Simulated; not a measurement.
**Run report: Si₂H₈O, geometry relaxation**

Si₂H₈O, computed with RKS PBE-D4/def2-SVP.

Figures and captions count atoms from 1; the log counts them from 0 in places.

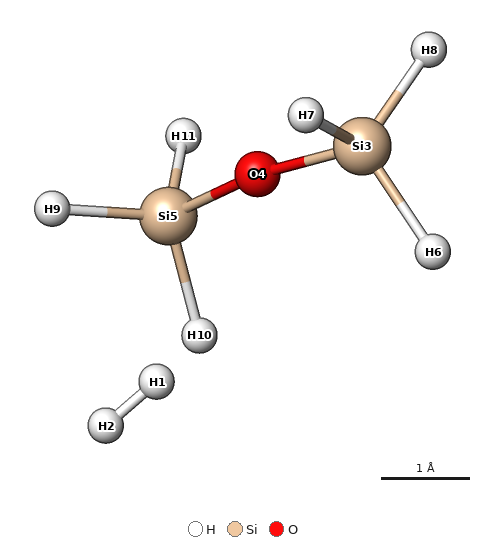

The input geometry (ball-and-stick view, seen at a tilt; atoms are numbered from 1 in the order of the input). Bond lengths as drawn: H–H 0.78 Å, H–Si 1.46 Å and O–Si 1.62 Å.

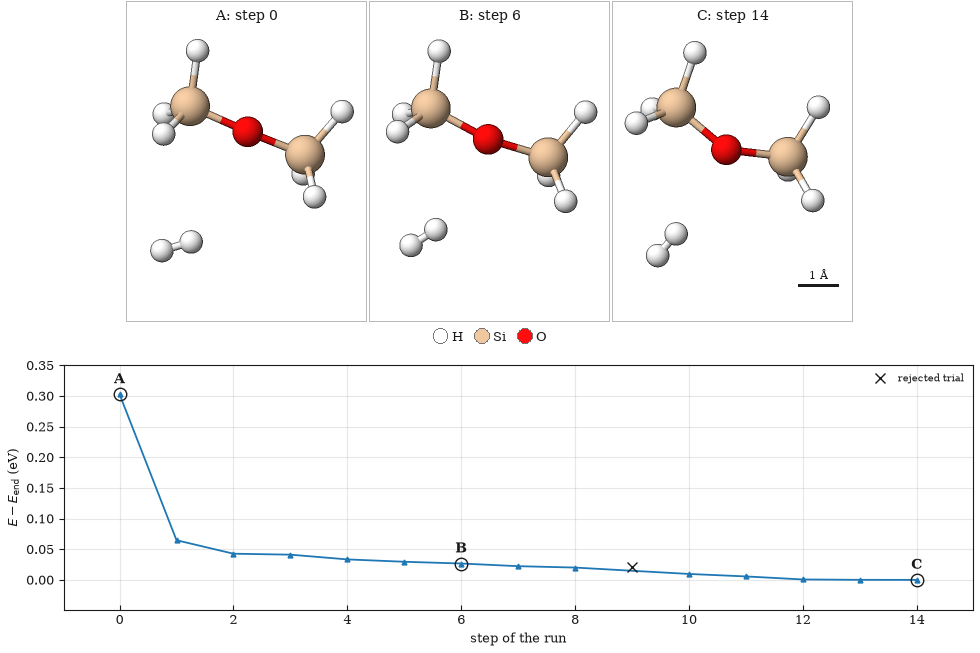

Frames of the relaxation (ball-and-stick view, seen at a tilt) above the curves, on which the letters mark them (the first geometry is step 0 here and step 1 in the log).

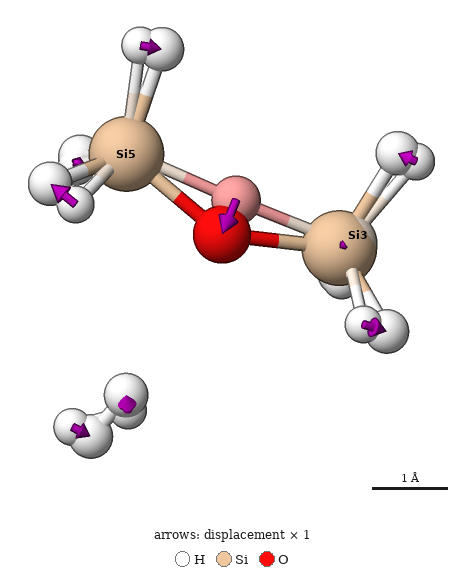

Start (faint) and end (solid) with the displacements as pink arrows, at true length (ball-and-stick view, seen at a tilt). The two geometries are laid on each other by the best rigid fit. After 14 geometry steps the energy has fallen by 0.303 eV. The largest force component goes from 0.84 to 0.021 eV/Å. The line search rejected the trial step at point 9 (counted from 0) and went back. O4 moves most after the best rigid fit: 0.53 Å. Largest moves by element: O 0.53 Å, H 0.44 Å, Si 0.10 Å. Distances before and after: O4–Si5 1.617 → 1.678 Å, Si3–H6 1.462 → 1.506 Å, Si3–H7 1.461 → 1.500 Å, H1–H2 0.778 → 0.770 Å. Among the angles that change: Si3–O4–Si5 170.4° → 139.9°, O4–Si5–H11 106.7° → 110.2°, O4–Si5–H10 107.5° → 110.5°. (Atoms are counted from 1 in the order of the input.)

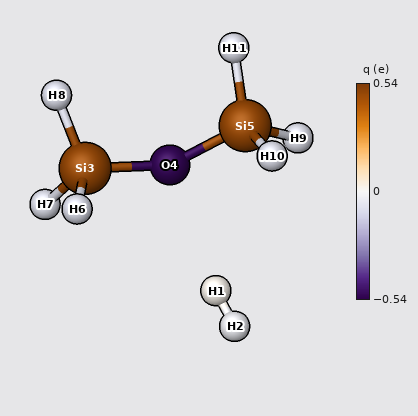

Mulliken charges, as the colour of each atom (ball-and-stick view, seen at a tilt; atoms are numbered from 1 in the order of the input; Mulliken charges depend strongly on the basis). By element: H −0.08 to +0.02, Si +0.48 to +0.49 and O −0.52 e.

The input and output of the run follow.

## Input
```yaml
crystal:
  periodic: [false, false, false]
  atoms:
    - {symbol: H, position_ang: [-0.642300, -0.198000, -2.497100]}
    - {symbol: H, position_ang: [-0.231200, -0.082100, -3.147200]}
    - {symbol: Si, position_ang: [-1.378500, -0.414700, 1.093300]}
    - {symbol: O, position_ang: [0.053400, 0.163700, 0.614200]}
    - {symbol: Si, position_ang: [1.571000, 0.488100, 0.160500]}
    - {symbol: H, position_ang: [-1.495600, -1.779500, 0.581200]}
    - {symbol: H, position_ang: [-2.380100, 0.476500, 0.511500]}
    - {symbol: H, position_ang: [-1.384600, -0.381700, 2.554300]}
    - {symbol: H, position_ang: [1.479700, 1.643200, -0.729100]}
    - {symbol: H, position_ang: [2.088400, -0.696100, -0.523000]}
    - {symbol: H, position_ang: [2.319800, 0.780600, 1.381400]}
basis:
  gaussian: {orbitals: def2-SVP}
hamiltonian: {xc: pbe, dispersion: d4}
relax: {f_tol: 0.03, max_steps: 250}
```

Run as:
```bash
dft run in.yaml --threads 4 --pin off --events-out ev --progress --plain --max-ram 9574MiB
```

## The program's output
```
Functional definition: PBE
  name "PBE"
  cite "Perdew, Burke & Ernzerhof, Phys. Rev. Lett. 77, 3865 (1996) doi:10.1103/PhysRevLett.77.3865"
  parent pbe
  parameter kappa = 0.804
  parameter beta = 0.06672455060314922
  exchange = pbe_x(kappa = kappa, mu = beta*pi^2/3)
  correlation = pbe_c(beta = beta)
999 factors; their error is unknown
mean field evaluation 1: about -17909.7822 eV, gradient 5.5e1 eV
mean field evaluation 2: about -17883.0631 eV, gradient 1.3e2 eV
mean field evaluation 4: about -17915.4570 eV, gradient 2.0e0 eV
mean field evaluation 8: about -17915.3991 eV, gradient 1.9e-2 eV
mean field -17915.39906015 eV, -658.3787719668 hartree, gradient 3.7e-5 eV, S^2 0.000000; 0 other end points of the search recorded, 0 dependent functions left out
the calculation of the forces begins
reference -17915.39910069 eV, -658.3787734568 hartree; 22, 22 occupied and 68, 68 virtual orbitals, 999 factors
relax step   1: F+E_penalty+E_count = -17915.58395560 eV  Δ(F+E_penalty+E_count) = +0.000e0 eV  max|allowed force component| = 8.352e-1 eV/Å  Δτ_max = 0.0000 Å  (22 SCF iters, accepted)
these checks for a lower state are left out or cut short: starts, cluster_reference, orbital_swaps, neighbouring_geometries, increment
999 factors; their error is unknown
mean field evaluation 16: about -17915.7083 eV, gradient 2.4e-2 eV
mean field -17915.63615323 eV, -658.3874849767 hartree, gradient 1.9e-5 eV, S^2 0.000000; 0 other end points of the search recorded, 0 dependent functions left out
[... from here on the field's lines of each further geometry are left out, up to the last ...]
relax step   2: F+E_penalty+E_count = -17915.82195539 eV  Δ(F+E_penalty+E_count) = -2.380e-1 eV  max|allowed force component| = 4.993e-1 eV/Å  Δτ_max = 0.1668 Å  (26 SCF iters, accepted)
relax step   3: F+E_penalty+E_count = -17915.84393966 eV  Δ(F+E_penalty+E_count) = -2.198e-2 eV  max|allowed force component| = 2.024e-1 eV/Å  Δτ_max = 0.1132 Å  (26 SCF iters, accepted)
relax step   4: F+E_penalty+E_count = -17915.84551783 eV  Δ(F+E_penalty+E_count) = -1.578e-3 eV  max|allowed force component| = 3.603e-2 eV/Å  Δτ_max = 0.0239 Å  (27 SCF iters, accepted)
relax step   5: F+E_penalty+E_count = -17915.85323047 eV  Δ(F+E_penalty+E_count) = -7.713e-3 eV  max|allowed force component| = 3.137e-1 eV/Å  Δτ_max = 0.1078 Å  (26 SCF iters, accepted)
relax step   6: F+E_penalty+E_count = -17915.85708090 eV  Δ(F+E_penalty+E_count) = -3.850e-3 eV  max|allowed force component| = 2.590e-1 eV/Å  Δτ_max = 0.0388 Å  (25 SCF iters, accepted)
relax step   7: F+E_penalty+E_count = -17915.85994495 eV  Δ(F+E_penalty+E_count) = -2.864e-3 eV  max|allowed force component| = 1.808e-1 eV/Å  Δτ_max = 0.0676 Å  (26 SCF iters, accepted)
relax step   8: F+E_penalty+E_count = -17915.86427466 eV  Δ(F+E_penalty+E_count) = -4.330e-3 eV  max|allowed force component| = 5.082e-2 eV/Å  Δτ_max = 0.0486 Å  (26 SCF iters, accepted)
relax step   9: F+E_penalty+E_count = -17915.86654854 eV  Δ(F+E_penalty+E_count) = -2.274e-3 eV  max|allowed force component| = 4.696e-2 eV/Å  Δτ_max = 0.0248 Å  (26 SCF iters, accepted)
relax step  10: F+E_penalty+E_count = -17915.86529283 eV  Δ(F+E_penalty+E_count) = +1.256e-3 eV  max|allowed force component| = 8.298e-1 eV/Å  Δτ_max = 0.1912 Å  (31 SCF iters, rejected (line search))
relax step  11: F+E_penalty+E_count = -17915.87695318 eV  Δ(F+E_penalty+E_count) = -1.040e-2 eV  max|allowed force component| = 4.054e-2 eV/Å  Δτ_max = 0.0956 Å  (26 SCF iters, accepted)
relax step  12: F+E_penalty+E_count = -17915.88099385 eV  Δ(F+E_penalty+E_count) = -4.041e-3 eV  max|allowed force component| = 8.425e-2 eV/Å  Δτ_max = 0.0964 Å  (26 SCF iters, accepted)
relax step  13: F+E_penalty+E_count = -17915.88593615 eV  Δ(F+E_penalty+E_count) = -4.942e-3 eV  max|allowed force component| = 1.753e-2 eV/Å  Δτ_max = 0.0708 Å  (26 SCF iters, accepted)
relax step  14: F+E_penalty+E_count = -17915.88655564 eV  Δ(F+E_penalty+E_count) = -6.195e-4 eV  max|allowed force component| = 2.688e-2 eV/Å  Δτ_max = 0.0426 Å  (26 SCF iters, accepted)
the calculation of the forces begins
reference -17915.69795439 eV, -658.3897561278 hartree; 22, 22 occupied and 68, 68 virtual orbitals, 999 factors
relax step  15: F+E_penalty+E_count = -17915.88663883 eV  Δ(F+E_penalty+E_count) = -8.319e-5 eV  max|allowed force component| = 2.097e-2 eV/Å  Δτ_max = 0.0335 Å  (26 SCF iters, accepted)
999 factors; their error is unknown
mean field evaluation 128: about -17915.6979 eV, gradient 2.5e-5 eV
mean field -17915.69791445 eV, -658.3897546598 hartree, gradient 1.8e-5 eV, S^2 0.000000; 1 other end points of the search recorded, 0 dependent functions left out
the calculation of the forces begins
reference -17915.69795439 eV, -658.3897561278 hartree; 22, 22 occupied and 68, 68 virtual orbitals, 999 factors
Total energy: -17915.88667878 eV, -658.3966916209 hartree
Atom 0 at    -0.520267     0.031895    -2.338866 Å, force     0.002042    -0.002007    -0.007241 eV/Å
Atom 1 at    -0.500785    -0.156243    -3.084933 Å, force    -0.003926     0.004226     0.008793 eV/Å
Atom 2 at    -1.353010    -0.404661     1.000340 Å, force    -0.020967     0.014325     0.003492 eV/Å
Atom 3 at    -0.129133     0.378276     0.162188 Å, force     0.014745    -0.015379     0.010556 eV/Å
Atom 4 at     1.545555     0.481626     0.136478 Å, force     0.002474     0.015801    -0.003416 eV/Å
Atom 5 at    -1.399693    -1.862861     0.628784 Å, force     0.008439     0.001226     0.006191 eV/Å
Atom 6 at    -2.652253     0.249259     0.634798 Å, force    -0.002997     0.001745    -0.008862 eV/Å
Atom 7 at    -1.131179    -0.282627     2.485635 Å, force     0.009454    -0.008976    -0.006706 eV/Å
Atom 8 at     1.922058     1.634772    -0.744983 Å, force    -0.002721     0.003445    -0.007371 eV/Å
Atom 9 at     2.144433    -0.788070    -0.406942 Å, force     0.000837    -0.001715     0.009791 eV/Å
Atom 10 at     2.074274     0.718635     1.527502 Å, force    -0.007380    -0.012692    -0.005227 eV/Å
Dipole moment:     0.046147    -0.057112     0.108037 e Å
```

## Trajectory as extended XYZ (Å, eV, eV/Å), 10 of the 15 frames kept, from step=1 to step=15
```
11
Properties=species:S:1:pos:R:3:forces:R:3 step=1 energy=-17915.58396
H    -0.6423   -0.1980   -2.4971    0.1709   0.0524  -0.2328
H    -0.2312   -0.0821   -3.1472   -0.1616  -0.0483   0.2647
Si   -1.3785   -0.4147    1.0933   -0.1630  -0.0327   0.0325
O     0.0534    0.1637    0.6142   -0.1125   0.1946  -0.0255
Si    1.5710    0.4881    0.1605    0.1658   0.0641  -0.0758
H    -1.4956   -1.7795    0.5812   -0.3247  -0.7985  -0.1729
H    -2.3801    0.4765    0.5115   -0.8144   0.3173  -0.1751
H    -1.3846   -0.3817    2.5543   -0.2911  -0.0877   0.8352
H     1.4797    1.6432   -0.7291    0.3003   0.6545  -0.5370
H     2.0884   -0.6961   -0.5230    0.5482  -0.5394  -0.4352
H     2.3198    0.7806    1.3814    0.6821   0.2236   0.5218
11
Properties=species:S:1:pos:R:3:forces:R:3 step=3 energy=-17915.84394
H    -0.5657   -0.1680   -2.2296    0.0135   0.0099  -0.0026
H    -0.1740   -0.0681   -2.8832   -0.0125  -0.0087  -0.0013
Si   -1.4281   -0.4248    1.0513   -0.1650  -0.0831   0.0661
O     0.0322    0.1655    0.5459   -0.0374   0.0536  -0.0183
Si    1.5853    0.4977    0.0801    0.2024   0.0281  -0.0501
H    -1.6178   -1.8363    0.5631    0.0088  -0.0003  -0.0032
H    -2.5325    0.4360    0.5025    0.0074   0.0038  -0.0028
H    -1.5002   -0.4150    2.5543    0.0139   0.0054  -0.0010
H     1.5929    1.6856   -0.8411   -0.0093  -0.0006   0.0041
H     2.1842   -0.6845   -0.6332   -0.0089  -0.0043   0.0018
H     2.4238    0.8118    1.2898   -0.0129  -0.0037   0.0072
11
Properties=species:S:1:pos:R:3:forces:R:3 step=4 energy=-17915.84552
H    -0.5565   -0.1605   -2.2430    0.0138   0.0099  -0.0001
H    -0.1781   -0.0732   -2.9062   -0.0123  -0.0083   0.0009
Si   -1.4329   -0.4266    1.0577    0.0057  -0.0193   0.0074
O     0.0295    0.1669    0.5457   -0.0207   0.0360  -0.0273
Si    1.5890    0.4987    0.0812    0.0139  -0.0168   0.0097
H    -1.6188   -1.8390    0.5695   -0.0006   0.0049   0.0050
H    -2.5369    0.4349    0.5089    0.0025  -0.0048   0.0043
H    -1.4964   -0.4133    2.5612    0.0022   0.0000  -0.0057
H     1.5950    1.6875   -0.8388    0.0008  -0.0040   0.0053
H     2.1842   -0.6859   -0.6318   -0.0014   0.0054   0.0037
H     2.4219    0.8105    1.2955   -0.0038  -0.0030  -0.0032
11
Properties=species:S:1:pos:R:3:forces:R:3 step=6 energy=-17915.85708
H    -0.5452   -0.0795   -2.2376   -0.0899   0.0314   0.2580
H    -0.2440   -0.1391   -2.9333    0.0948  -0.0275  -0.2590
Si   -1.4204   -0.4211    1.0412   -0.0057  -0.0291   0.0160
O    -0.0240    0.2491    0.4402   -0.0366   0.0485  -0.0426
Si    1.5816    0.4998    0.0885    0.0263  -0.0212  -0.0023
H    -1.5608   -1.8444    0.5726    0.0011  -0.0115   0.0025
H    -2.5867    0.3830    0.5443   -0.0239   0.0060  -0.0040
H    -1.4088   -0.3979    2.5450    0.0092  -0.0024   0.0198
H     1.6927    1.6841   -0.8262    0.0105   0.0178  -0.0145
H     2.1665   -0.7111   -0.5865    0.0062  -0.0082   0.0026
H     2.3493    0.7771    1.3518    0.0080  -0.0039   0.0237
11
Properties=species:S:1:pos:R:3:forces:R:3 step=7 energy=-17915.85995
H    -0.4874   -0.0498   -2.2189    0.0656  -0.0200  -0.1806
H    -0.2548   -0.1490   -2.9509   -0.0691   0.0220   0.1808
Si   -1.4265   -0.4224    1.0455    0.0450  -0.0117   0.0077
O    -0.0344    0.2526    0.4316   -0.0255   0.0413  -0.0595
Si    1.5752    0.4990    0.0804   -0.0149  -0.0333   0.0475
H    -1.5633   -1.8494    0.5845    0.0015   0.0048   0.0008
H    -2.6012    0.3754    0.5539    0.0029  -0.0067   0.0061
H    -1.4019   -0.3962    2.5507    0.0057   0.0048  -0.0065
H     1.6933    1.6838   -0.8353    0.0005  -0.0061   0.0048
H     2.1600   -0.7156   -0.5895   -0.0058   0.0036   0.0001
H     2.3408    0.7716    1.3480   -0.0058   0.0012  -0.0011
11
Properties=species:S:1:pos:R:3:forces:R:3 step=9 energy=-17915.86655
H    -0.4829   -0.0324   -2.1838    0.0054   0.0060   0.0034
H    -0.3155   -0.1508   -2.9245   -0.0101  -0.0045  -0.0154
Si   -1.4170   -0.4212    1.0240    0.0226  -0.0198   0.0179
O    -0.0487    0.2709    0.3743   -0.0416   0.0456  -0.0470
Si    1.5759    0.4964    0.0818    0.0116  -0.0283   0.0252
H    -1.5388   -1.8546    0.5806    0.0002  -0.0015   0.0013
H    -2.6109    0.3539    0.5454   -0.0053  -0.0030   0.0018
H    -1.3658   -0.3775    2.5278    0.0086   0.0028   0.0018
H     1.7342    1.6769   -0.8316    0.0068   0.0036  -0.0038
H     2.1672   -0.7265   -0.5663    0.0023  -0.0002   0.0009
H     2.3022    0.7648    1.3723   -0.0006  -0.0006   0.0138
11
Properties=species:S:1:pos:R:3:forces:R:3 step=10 energy=-17915.86529 accepted=F
H    -0.4521    0.0245   -2.2014   -0.0663  -0.2082  -0.8298
H    -0.4926   -0.1692   -2.9740    0.0482   0.2059   0.8028
Si   -1.3873   -0.4131    0.9931    0.0513   0.0677  -0.0560
O    -0.1090    0.3449    0.2087    0.1820  -0.0426   0.0768
Si    1.5668    0.4911    0.1052   -0.1613   0.0318   0.0201
H    -1.4678   -1.8664    0.6047    0.0331   0.0197  -0.0017
H    -2.6565    0.2793    0.5752    0.0731  -0.0191   0.0337
H    -1.2281   -0.3230    2.4919    0.0166   0.0201  -0.0710
H     1.8741    1.6578   -0.7974   -0.0434  -0.0696   0.0866
H     2.1816   -0.7550   -0.4767   -0.0477  -0.0024   0.0179
H     2.1710    0.7291    1.4707   -0.0854  -0.0032  -0.0794
11
Properties=species:S:1:pos:R:3:forces:R:3 step=12 energy=-17915.88099
H    -0.4747    0.0066   -2.2516    0.0028  -0.0165  -0.0843
H    -0.4152   -0.1712   -3.0001   -0.0103   0.0176   0.0703
Si   -1.3872   -0.4061    1.0061    0.0180   0.0048   0.0040
O    -0.1194    0.3625    0.2231    0.0699  -0.0136   0.0285
Si    1.5498    0.4923    0.1003   -0.0104   0.0271   0.0529
H    -1.4545   -1.8578    0.6108    0.0027   0.0177  -0.0302
H    -2.6599    0.2898    0.6113    0.0467  -0.0270   0.0104
H    -1.2184   -0.3383    2.5028    0.0211   0.0402  -0.0299
H     1.8599    1.6703   -0.7825   -0.0299  -0.0802   0.0185
H     2.1459   -0.7656   -0.4751   -0.0423   0.0216  -0.0369
H     2.1738    0.7173    1.4549   -0.0682   0.0083  -0.0033
11
Properties=species:S:1:pos:R:3:forces:R:3 step=13 energy=-17915.88594
H    -0.4874    0.0164   -2.2914   -0.0015   0.0011  -0.0045
H    -0.4435   -0.1661   -3.0375   -0.0038   0.0006  -0.0028
Si   -1.3698   -0.4045    1.0053    0.0175   0.0074  -0.0044
O    -0.1274    0.3736    0.1926    0.0037  -0.0064   0.0069
Si    1.5438    0.4875    0.1174   -0.0168  -0.0023   0.0052
H    -1.4279   -1.8570    0.6143    0.0030  -0.0018   0.0000
H    -2.6557    0.2704    0.6307   -0.0075   0.0010  -0.0007
H    -1.1642   -0.3093    2.4945    0.0048   0.0023  -0.0020
H     1.8846    1.6500   -0.7666    0.0047   0.0025  -0.0023
H     2.1334   -0.7747   -0.4524    0.0023  -0.0031   0.0017
H     2.1142    0.7137    1.4930   -0.0064  -0.0013   0.0029
11
Properties=species:S:1:pos:R:3:forces:R:3 step=15 energy=-17915.88664
H    -0.5203    0.0319   -2.3389    0.0020  -0.0020  -0.0072
H    -0.5008   -0.1562   -3.0849   -0.0039   0.0042   0.0088
Si   -1.3530   -0.4047    1.0003   -0.0210   0.0143   0.0035
O    -0.1291    0.3783    0.1622    0.0147  -0.0154   0.0106
Si    1.5456    0.4816    0.1365    0.0025   0.0158  -0.0034
H    -1.3997   -1.8629    0.6288    0.0084   0.0012   0.0062
H    -2.6523    0.2493    0.6348   -0.0030   0.0017  -0.0089
H    -1.1312   -0.2826    2.4856    0.0095  -0.0090  -0.0067
H     1.9221    1.6348   -0.7450   -0.0027   0.0034  -0.0074
H     2.1444   -0.7881   -0.4069    0.0008  -0.0017   0.0098
H     2.0743    0.7186    1.5275   -0.0074  -0.0127  -0.0052
```

## Summary

- outcome: converged
- total energy: −17915.8867 eV
- mean-field energy: −17915.6980 eV
- dispersion energy: −0.1887 eV
- SCF solution under orbital rotations: stable
- largest force (length of the vector) at the end: 0.026 eV/Å
- dipole moment: 0.63 D
- hardware: 4 threads of Arm Neoverse V1, 23 GiB of memory available, shared host
- wall time: 12 s (CPU time 40 s)
- peak memory: 0.12 GiB
